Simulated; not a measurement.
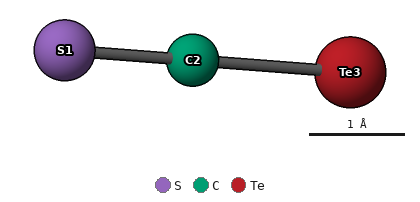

The structure as given in the input (ball-and-stick view, seen at a tilt; atoms are numbered from 1 in the order of the input). Bond lengths as drawn: C–S 1.54 Å and C–Te 1.90 Å.

CSTe: single-point calculation

- system: CSTe
- method: UKS PBE-d4/def2-SVP

The geometry comes from this level: PBE0-D4/def2-TZVP. Figures and captions count atoms from 1; the log counts them from 0 in places.

Input file
```yaml
crystal:
  periodic: [false, false, false]
  atoms:
    - {symbol: S, position_ang: [1.297387, 0.678144, 0.787019]}
    - {symbol: C, position_ang: [0.093340, 0.048766, 0.056620]}
    - {symbol: Te, position_ang: [-1.390727, -0.726911, -0.843639]}
basis:
  gaussian: {orbitals: def2-SVP, fitting: {mean_field: def2-universal-jkfit}}
magnetization: {spin_polarized: true, initial_magnetization: 0}
hamiltonian: {xc: {name: PBE}, dispersion: d4}
output: {forces: true}
```

Launched with:
```bash
dft run in.yaml --threads 4 --pin off --events-out ev --progress --plain --max-ram 10444MiB
```

The program's output
```
Functional definition: PBE
  name "PBE"
  cite "Perdew, Burke & Ernzerhof, Phys. Rev. Lett. 77, 3865 (1996) doi:10.1103/PhysRevLett.77.3865"
  parent pbe
  parameter kappa = 0.804
  parameter beta = 0.06672455060314922
  exchange = pbe_x(kappa = kappa, mu = beta*pi^2/3)
  correlation = pbe_c(beta = beta)
421 factors; integrals over basis functions are off by at most 8.9e-2 eV
mean field evaluation 1: about -19148.2159 eV, gradient 3.6e1 eV
mean field evaluation 2: about -19111.2729 eV, gradient 7.6e1 eV
mean field evaluation 4: about -19147.8713 eV, gradient 3.0e1 eV
mean field evaluation 8: about -19154.7224 eV, gradient 7.0e-2 eV
mean field -19154.72327991 eV, -703.9230969988 hartree, gradient 2.0e-5 eV, S^2 0.000000; 0 other end points of the search recorded, 0 dependent functions left out
the calculation of the forces begins
reference -19154.72330118 eV, -703.9230977806 hartree; 23, 23 occupied and 35, 35 virtual orbitals, 421 factors
Total energy: -19154.81703408 eV, -703.9265424010 hartree
Atom 0 at     1.297387     0.678144     0.787019 Å, force     1.064251     0.556232     0.645590 eV/Å
Atom 1 at     0.093340     0.048766     0.056620 Å, force    -0.387258    -0.202330    -0.234911 eV/Å
Atom 2 at    -1.390727    -0.726911    -0.843639 Å, force    -0.676993    -0.353902    -0.410680 eV/Å
Dipole moment:    -0.064518    -0.033713    -0.039137 e Å
```

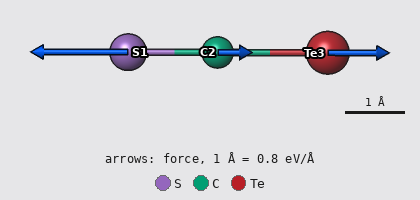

Forces on the atoms as blue arrows (ball-and-stick view, seen at a tilt; atoms are numbered from 1 in the order of the input). The largest act on S1 (1.36 eV/Å); Te3 (0.87 eV/Å); C2 (0.50 eV/Å). The geometry is not a stationary point of this energy.

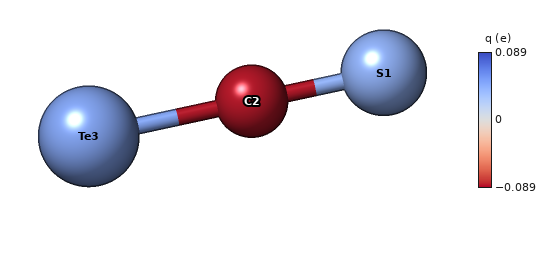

Mulliken charges, as the colour of each atom (ball-and-stick view, seen at an oblique angle; atoms are numbered from 1 in the order of the input). By element: S +0.04, C −0.09 and Te +0.05 e.

Key numbers

| quantity | value |
| --- | --- |
| outcome | converged |
| total energy | −19154.8170 eV |
| mean-field energy | −19154.7233 eV |
| dispersion energy | −0.0937 eV |
| SCF solution under orbital rotations | stable |
| largest force (length of the vector) | 1.363 eV/Å |
| dipole moment | 0.40 D |
| hardware | 4 threads of Arm Neoverse V2, 23 GiB of memory available, shared host |
| peak memory | 0.26 GiB |

Timing: the run behind this (3 atoms in its input) took 0.4 s of wall time on 4 threads of Arm Neoverse V2. The machine was shared with other jobs. The program was a development build.
